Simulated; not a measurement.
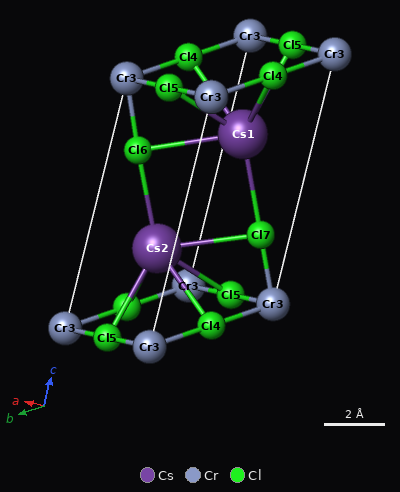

The structure as given in the input (ball-and-stick view of the reduced cell, seen at an oblique angle; atoms are numbered from 1 in the order of the input).

Run report: Cs2CrCl4, single-point calculation

The run: single-point calculation of Cs2CrCl4 (P1, 7 atoms in the cell). Method and program: DFT PBEsol, scalar-relativistic, plane waves, PAW, spin-polarised.

The structure derives from a Materials Project entry. Figures and captions count atoms from 1; the log counts them from 0 in places.

Input:
```yaml
crystal:
  lattice:
    - [-2.5538807665, 2.5538807665, 8.4102168782]
    - [2.5538807665, -2.5538807665, 8.4102168782]
    - [2.5538807665, 2.5538807665, -8.4102168782]
  atoms:
    - { symbol: Cs, position: [0.3574136, 0.3574136, 0.0] }
    - { symbol: Cs, position: [0.6425864, 0.6425864, 0.0] }
    - { symbol: Cr, position: [0.0, 0.0, 0.0], spin: 3.43 }
    - { symbol: Cl, position: [0.0, 0.5, 0.5], spin: 0.01 }
    - { symbol: Cl, position: [0.5, 0.0, 0.5], spin: 0.01 }
    - { symbol: Cl, position: [0.8537398262, 0.8648713217, 0.0178309841], spin: -0.01 }
    - { symbol: Cl, position: [0.14574046, 0.14574046, 0.0], spin: -0.01 }
magnetization:
  spin_polarized: true
basis:
  ecutwfc: 420
  fft_grid_basis: typed
kpoints:
  mp_grid: { grid: [8, 8, 8] }
hamiltonian:
  xc: pbesol
scf:
  occupations: { method: gaussian, width: 0.05 }
output:
  forces: true
  stress: true
  eigenvalues: true
  bader: true
  write_density: true
  volumetric_format: npy
  populations: true
```

Run on 2 threads of Arm Neoverse V1, 24 GiB of memory available, shared host.

Launched with:
```bash
dft run input.yaml --threads 2 --pin off --max-ram 5120MiB --backend cpu --events-out ev --progress --plain --runs-dir out
```

The program's output:
```
Engine: dft, aarch64-unknown-linux-gnu
Pseudopotentials: kind: paw
Pseudopotential: Cs, paw, valence charge 9, recommended cutoff 420 eV (normal), Cs.paw
Pseudopotential: Cr, paw, valence charge 14, recommended cutoff 420 eV (normal), Cr.paw
Pseudopotential: Cl, paw, valence charge 7, recommended cutoff 420 eV (normal), Cl.paw
Functional definition: PBEsol
  exchange = pbesol_x
  correlation = pbesol_c
Crystal: 7 atoms, lattice volume = 219.416 Å³
Basis set: ecut = 420 eV, 4285 PW (Γ), exchange–correlation on 128×128×128 points (8 copies of the dense FFT grid, shifted against one another)
Bands: 39, of which v1, the nominal top of the filled ones, is band 30 counted from 1 (29 counted from 0)
Symmetry: 1 space group operations
Space group: P1 (ITA 1), of the structure as read, at distance tolerance 6.0e-5 Å
Magnetic group: BNS 1.1 (UNI 1), of the structure as read, at distance tolerance 6.0e-5 Å
k-points: 260 of 512 (time reversal used)
Non-local potential: Cs, projectors of the file, l = 0: 3, l = 1: 2, l = 2: 2, l = 3: 2
Non-local potential: Cr, projectors of the file, l = 0: 3, l = 1: 2, l = 2: 3, l = 3: 1
Non-local potential: Cl, projectors of the file, l = 0: 2, l = 1: 2, l = 2: 2
PAW form: soft (Blöchl's): semilocal exchange-correlation on the pseudo side does not see the compensation charge
PAW frozen core: Cs, regenerated for the run's functional, and the local potential with it (the file was generated under x = pbe(κ = 0.804, μ = 0.2195149727645171), c = pbe(β = 0.06672455060314922))
PAW frozen core: Cr, regenerated for the run's functional, and the local potential with it (the file was generated under x = pbe(κ = 0.804, μ = 0.2195149727645171), c = pbe(β = 0.06672455060314922))
PAW frozen core: Cl, regenerated for the run's functional, and the local potential with it (the file was generated under x = pbe(κ = 0.804, μ = 0.2195149727645171), c = pbe(β = 0.06672455060314922))
PAW one-centre angular grid: Cs, 194 points (default); XC on 64 Gauss nodes
PAW one-centre angular grid: Cr, 590 points (default); XC on 64 Gauss nodes
PAW one-centre angular grid: Cl, 110 points (default); XC on 64 Gauss nodes
Initial density: superposition of atomic densities (chi_scale 0.1, normalization cell, long waves kept (reshape's long-wave potential 0.13 eV rms))
Starting moments: Σ|m| = 3.47 μB on 5 of 7 sites
Initial wavefunctions: pseudopotential atomic-orbital guess
Functional: x = pbesol(κ = 0.804, μ = 0.12345679012345678), c = pbesol(β = 0.046)
SCF iter   1: F=—  HF=-18777.410786 eV  |F-HF|=—  |Δ(HF+E_count)|=         —  Δρ=3.58e-2 (↑3.58e-2 ↓2.16e-2)  dr2=7.07e0  dr2_m=8.99e-1  M=4.000 μB ∫|m|=4.204 μB  β_m=0.30  ethr=3.10e-3  ⟨swp⟩=8.7  Hψ=95818  notcnv=0  defer=35
Mixer restart at iter 1: flushing history
preconditioner: auto → Kerker (q_TF=auto, 2.198 Å⁻¹)  [metal: Δε(μ)=0.002 eV  Ē_g=9.711 eV  σ=0.050 eV  W_gap=0.02  n_scr=32 (ndim 8)  ℏωp=17.4 eV  f_vac=0.025  D(μ)=3.34/eV (n_scr^D=12)]
spin=Collinear: Kerker preconditioning applied to the charge; magnetization (m = ρ↑ − ρ↓) channel mixes plain (no charge-response kernel on spin).
SCF iter   2: F=—  HF=-18775.835923 eV  |F-HF|=—  |Δ(HF+E_count)|=    1.57e0  Δρ=1.96e-2 (↑1.96e-2 ↓1.57e-2)  dr2=3.60e0  dr2_m=3.21e-1  M=4.000 μB ∫|m|=4.183 μB  β_m=0.53  ethr=3.10e-3  ⟨swp⟩=3.1  Hψ=37994  notcnv=0  defer=1550
SCF iter   3: F=—  HF=-18775.068717 eV  |F-HF|=—  |Δ(HF+E_count)|=   7.67e-1  Δρ=6.08e-3 (↑6.08e-3 ↓5.31e-3)  dr2=8.01e-1  dr2_m=2.79e-2  M=4.000 μB ∫|m|=4.186 μB  β_m=0.64  ethr=3.10e-3  ⟨swp⟩=3.1  Hψ=37484  notcnv=0  defer=1548
SCF iter   4: F=—  HF=-18775.031101 eV  |F-HF|=—  |Δ(HF+E_count)|=   3.76e-2  Δρ=3.25e-3 (↑3.25e-3 ↓2.53e-3)  dr2=2.90e-1  dr2_m=1.19e-3  M=4.000 μB ∫|m|=4.178 μB  β_m=0.77  ethr=1.33e-3  ⟨swp⟩=3.6  Hψ=36260  notcnv=0  defer=1515
SCF iter   5: F=—  HF=-18774.948378 eV  |F-HF|=—  |Δ(HF+E_count)|=   8.27e-2  Δρ=1.21e-3 (↑1.21e-3 ↓1.19e-3)  dr2=3.15e-2  dr2_m=1.16e-4  M=4.000 μB ∫|m|=4.191 μB  β_m=0.89  ethr=4.83e-4  ⟨swp⟩=3.6  Hψ=38023  notcnv=0  defer=1529
SCF iter   6: F=—  HF=-18774.959250 eV  |F-HF|=—  |Δ(HF+E_count)|=   1.09e-2  Δρ=4.04e-4 (↑3.93e-4 ↓4.04e-4)  dr2=5.10e-3  dr2_m=6.97e-5  M=4.000 μB ∫|m|=4.198 μB  β_m=0.94  ethr=5.25e-5  ⟨swp⟩=3.3  Hψ=39578  notcnv=0  defer=1871
SCF iter   7: F=—  HF=-18774.958291 eV  |F-HF|=—  |Δ(HF+E_count)|=   9.58e-4  Δρ=3.87e-4 (↑3.87e-4 ↓1.91e-4)  dr2=2.16e-3  dr2_m=2.90e-5  M=4.000 μB ∫|m|=4.198 μB  β_m=0.97  ethr=8.51e-6  ⟨swp⟩=2.5  Hψ=33731  notcnv=0  defer=1871
SCF iter   8: F=—  HF=-18774.958489 eV  |F-HF|=—  |Δ(HF+E_count)|=   1.98e-4  Δρ=9.81e-5 (↑9.66e-5 ↓9.81e-5)  dr2=6.33e-4  dr2_m=1.63e-6  M=4.000 μB ∫|m|=4.199 μB  β_m=0.99  ethr=3.60e-6  ⟨swp⟩=1.6  Hψ=21766  notcnv=0  defer=1871
SCF iter   9: F=—  HF=-18774.958689 eV  |F-HF|=—  |Δ(HF+E_count)|=   2.00e-4  Δρ=1.18e-4 (↑1.18e-4 ↓5.95e-5)  dr2=9.04e-5  dr2_m=2.75e-6  M=4.000 μB ∫|m|=4.200 μB  β_m=0.99  ethr=1.05e-6  ⟨swp⟩=2.0  Hψ=31261  notcnv=0  defer=1871
SCF iter  10: F=—  HF=-18774.958789 eV  |F-HF|=—  |Δ(HF+E_count)|=   1.00e-4  Δρ=2.66e-5 (↑2.66e-5 ↓1.48e-5)  dr2=4.96e-6  dr2_m=2.44e-7  M=4.000 μB ∫|m|=4.200 μB  β_m=1.00  ethr=1.51e-7  ⟨swp⟩=2.0  Hψ=35689  notcnv=0  defer=1871
SCF iter  11: F=—  HF=-18774.958804 eV  |F-HF|=—  |Δ(HF+E_count)|=   1.48e-5  Δρ=1.07e-5 (↑1.07e-5 ↓6.45e-6)  dr2=1.08e-6  dr2_m=2.16e-8  M=4.000 μB ∫|m|=4.200 μB  β_m=1.00  ethr=8.26e-9  ⟨swp⟩=2.0  Hψ=35391  notcnv=0  defer=1871
SCF iter  12: F=—  HF=-18774.958807 eV  |F-HF|=—  |Δ(HF+E_count)|=   2.61e-6  Δρ=2.47e-6 (↑2.47e-6 ↓2.19e-6)  dr2=1.98e-7  dr2_m=6.89e-10  M=4.000 μB ∫|m|=4.200 μB  β_m=1.00  ethr=1.79e-9  ⟨swp⟩=2.0  Hψ=35371  notcnv=0  defer=1871
SCF iter  13: F=-18774.958807 eV  HF=-18774.958807 eV  |F-HF|=3.17e-8  |Δ(HF+E_count)|=   2.09e-7  Δρ=1.64e-6 (↑1.64e-6 ↓1.08e-6)  dr2=6.69e-8  dr2_m=6.18e-10  M=4.000 μB ∫|m|=4.200 μB  ethr=1.67e-10  ⟨swp⟩=13.5  Hψ=113704  notcnv=0
SCF 1 converged in 13 iterations: F = -18774.958807 eV  dr2 = 6.69e-8
  greatest PAW one-centre occupation: 1.000 electrons in one spin orbital (limit 2), on the Cr atom at site 2 (counted from 0), in its partial waves of l = 0
```

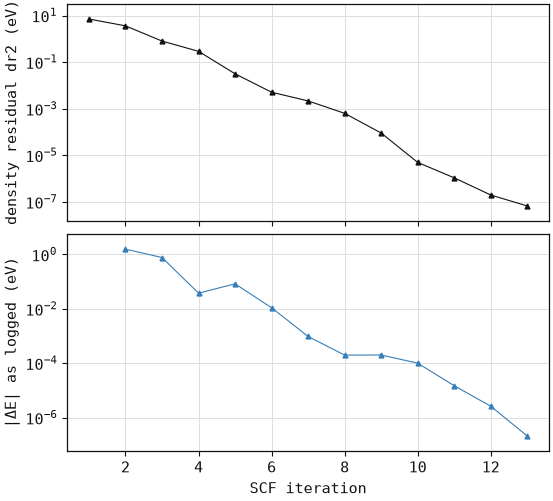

Convergence of the self-consistent field: density residual dr2 and size of the energy change against the SCF iteration. The residual falls at every step.

```
SCF converged after 13 iterations
Magnetization: 4.0000 μB (32.0000 up, 28.0000 down)
Absolute magnetization: 4.1970 μB (∫|ρ↑−ρ↓|, with the PAW one-centre terms)
Spin contamination: 0.0355 ħ² per cell (⟨S²⟩ above its minimum at these occupations)
Per-site moments (μB) at R_I (Å): [(0.0011540524441666204, 1.4451907978036296), (0.00126578433143423, 1.442171142572757), (3.4358707067600927, 1.0112098231361213), (0.011010558611539618, 1.05347581618125), (0.011029218458716903, 1.05347581618125), (-0.008353166751904012, 1.0385300721063753), (-0.0059475120117363, 1.0112098231361213)]
Free energy (F): -18774.958807 eV
Harris-Foulkes:  -18774.958807 eV  (|F-HF|=3.17e-8)
Internal energy: -18774.955330 eV  (E = F + TS)
E sigma→0 (E₀):  -18774.957069 eV
Entropy (-TS):   -0.003477 eV (-0.497 meV/atom)
Fermi energy:    5.446551 eV
--- Per-component energies (eV) ---
  E_band       = -488.345825
  E_kinetic    = 1269.115503
  E_local      = -4669.362417  (includes V_loc(G=0)·N_el)
  E_nonlocal   = 265.001928
  E_hartree    = 1918.958193
  E_xc         = -906.167166
  E_vxc        = -913.023231  (∫ρ·V_xc dr)
  E_paw        = -13706.286176  (= ΣΔE_a)
  E_vpaw       = -277.991087  (= ΣTr[D̂ρ^β])
  E_aug_tail   = 0.000732  (compensation charges beyond the density's cutoff)
  E_ewald      = -2946.977975
  E_core_change = 0.762048  (= ΣΔE_core)
  E_smearing   = -0.003477  (= −TS)
  E_closure    = -0.000000  (closes the sum)
  Σ components = -18774.958807   (vs F -18774.958807, Δ=0.00e0)
--- Forces (eV/Å), atoms counted from 1 ---
  atom   1  Cs     0.02865379     0.00685877     0.07017597
  atom   2  Cs     0.00152090     0.00035194    -0.09287056
  atom   3  Cr     0.03901907     0.00902889    -0.12988883
  atom   4  Cl     0.04177258    -0.00109551    -0.01793461
  atom   5  Cl    -0.00467339     0.00962919    -0.02120400
  atom   6  Cl    -0.10323216    -0.02406400     0.45361744
  atom   7  Cl    -0.00306293    -0.00070990    -0.26181449
  max |Σ_I F_I| component: 8.09e-5 eV/Å
--- Stress (GPa, compression-positive) ---
       -1.267950       0.003147       0.124017
        0.003147      -1.265983       0.028624
        0.124017       0.028624      -1.928312
  P = ⅓ Tr σ = -1.4874 GPa (-14.874 kbar)
--- Band table (eV; the first three rows and the last of 520) ---
  k-point 0 ↑: bands = ["-67.3345", "-38.8888", "-38.7995", "-38.7994", "-16.3658", "-16.3381", "-10.6900", "-10.1323", "-10.0094", "-9.9330", "-3.2930", "-3.2101", "-3.2101", "-3.2070", "-3.2057", "-3.1524", "0.2203", "0.2213", "0.5515", "0.6419", "1.6721", "1.7034", "1.7235", "1.8878", "1.8894", "2.2347", "2.3104", "2.3179", "3.7330", "4.0639", "4.0650", "4.3207", "4.8463", "7.4769", "8.7318", "8.9449", "9.1261", "9.7600", "9.8759"]
  k-point 1 ↑: bands = ["-67.3345", "-38.8888", "-38.7995", "-38.7994", "-16.3614", "-16.3366", "-10.6468", "-10.1584", "-10.0153", "-9.9401", "-3.3321", "-3.2466", "-3.2081", "-3.1919", "-3.1507", "-3.1324", "-0.0963", "0.2800", "0.5788", "0.7282", "1.3916", "1.5067", "1.6237", "1.9088", "1.9961", "2.0215", "2.2136", "2.3537", "3.9265", "4.0938", "4.1037", "4.6156", "5.0907", "7.8847", "8.9517", "9.0063", "9.4427", "9.9500", "10.0493"]
  k-point 2 ↑: bands = ["-67.3345", "-38.8888", "-38.7996", "-38.7995", "-16.3511", "-16.3335", "-10.5313", "-10.2200", "-10.0264", "-9.9546", "-3.3915", "-3.3392", "-3.2123", "-3.2052", "-3.1278", "-3.1174", "-0.5996", "0.3766", "0.5966", "0.8145", "1.0592", "1.1739", "1.3565", "1.7692", "2.0171", "2.1039", "2.2269", "2.3983", "4.2056", "4.2206", "4.2421", "5.3018", "5.4984", "8.7847", "9.0517", "9.3259", "10.2488", "10.2880", "10.3188"]
  k-point 259 ↓: bands = ["-63.6107", "-35.3462", "-35.0558", "-35.0557", "-16.3534", "-16.3492", "-10.6509", "-10.1013", "-10.0015", "-9.9164", "-3.3515", "-3.2714", "-3.2706", "-3.1347", "-3.1342", "-3.1271", "0.3838", "0.3851", "0.8538", "0.9688", "1.7317", "1.8521", "1.8524", "1.8912", "1.8968", "1.9613", "2.3542", "2.3562", "6.8532", "7.2273", "7.2282", "7.3248", "7.3436", "8.3716", "8.4528", "8.9623", "9.6724", "10.0369", "10.0438"]
--- Löwdin populations: 7 sites ---
  site symbol       q [e]    m [muB]
     0     Cs      8.2123     0.0073
     1     Cs      8.2118     0.0078
     2     Cr     13.1397     3.8719
     3     Cl      7.5031     0.0214
     4     Cl      7.5032     0.0214
     5     Cl      7.5793    -0.0042
     6     Cl      7.5623     0.0003
  spilling = 0.004806 (of n_electrons = 60.000000)
--- Bader charges: 7 sites ---
  site symbol  charge [e]  shift [e]    m [muB]
     0     Cs      0.8487     0.0000     0.0045
     1     Cs      0.8482     0.0000     0.0049
     2     Cr      1.2827     0.0009     3.7434
     3     Cl     -0.7336     0.0002     0.0910
     4     Cl     -0.7337     0.0002     0.0910
     5     Cl     -0.7610     0.0002     0.0292
     6     Cl     -0.7513     0.0003     0.0360
  estimated error of the sums over rays = 1.9e-4 e
```

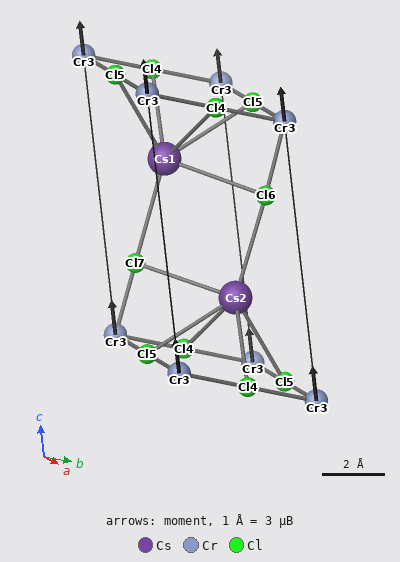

Magnetic moments of the sites as black arrows (ball-and-stick view of the reduced cell, seen slightly off an axis; atoms are numbered from 1 in the order of the input); small moments hardly show. The run is collinear, so the axis drawn is arbitrary. Site moments: Cr3 (3.44 μB). They are counted near the atoms and needn't add up to the moment of the cell.

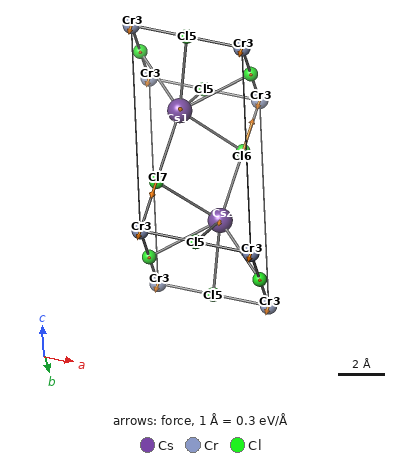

Forces on the atoms as orange arrows (ball-and-stick view of the reduced cell, seen at an oblique angle; atoms are numbered from 1 in the order of the input); the smallest are left out. The largest act on Cl6 (0.47 eV/Å); Cl7 (0.26 eV/Å). The geometry is not a stationary point of this energy.

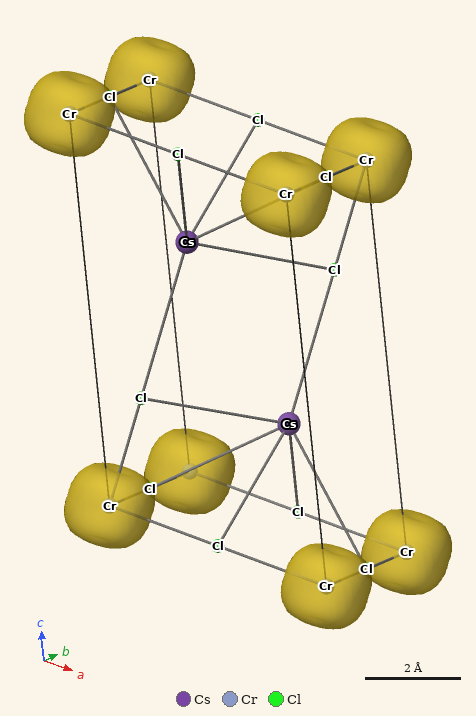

Isosurface of the spin density at +0.2 e/Å³ (yellow), seen slightly off an axis. Sticks mark near contacts. The outline is the cell set on symmetry axes. The cell of the calculation (7 atoms) carries 4.0 μB net. The fields are those of the smooth PAW valence density.

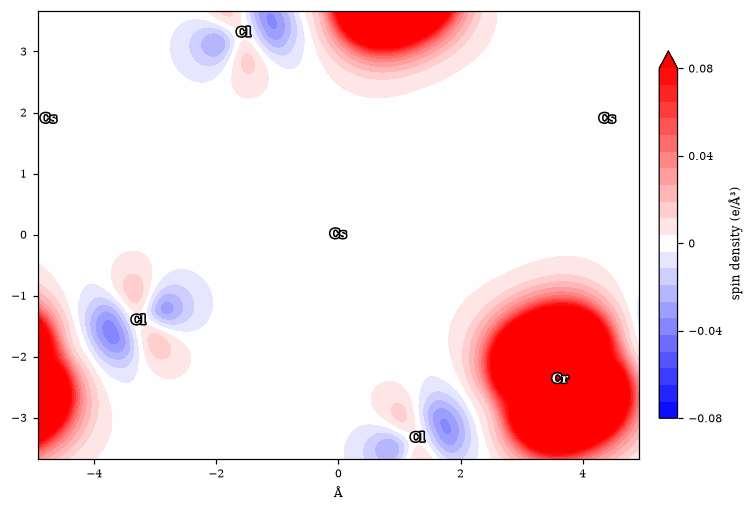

Spin density on the (11̄0) plane of the conventional cell. Atoms in the plane: Cs, Cr and Cl. The cell of the calculation (7 atoms) carries 4.0 μB net.

Results in brief:

- outcome: converged
- space group (tolerance 0.01 Å): P1 (1)
- electrons treated: 60
- free energy: −18774.9588 eV
- Fermi energy: 5.447 eV
- gap on the k-point mesh: none (metallic)
- net moment of the cell: 4.00 μB
- integrated absolute moment: 4.20 μB
- pressure: −1.49 GPa
- largest force (length of the vector): 0.466 eV/Å
- wall time: 10 min (CPU time 20 min)
- peak memory: 2.9 GiB
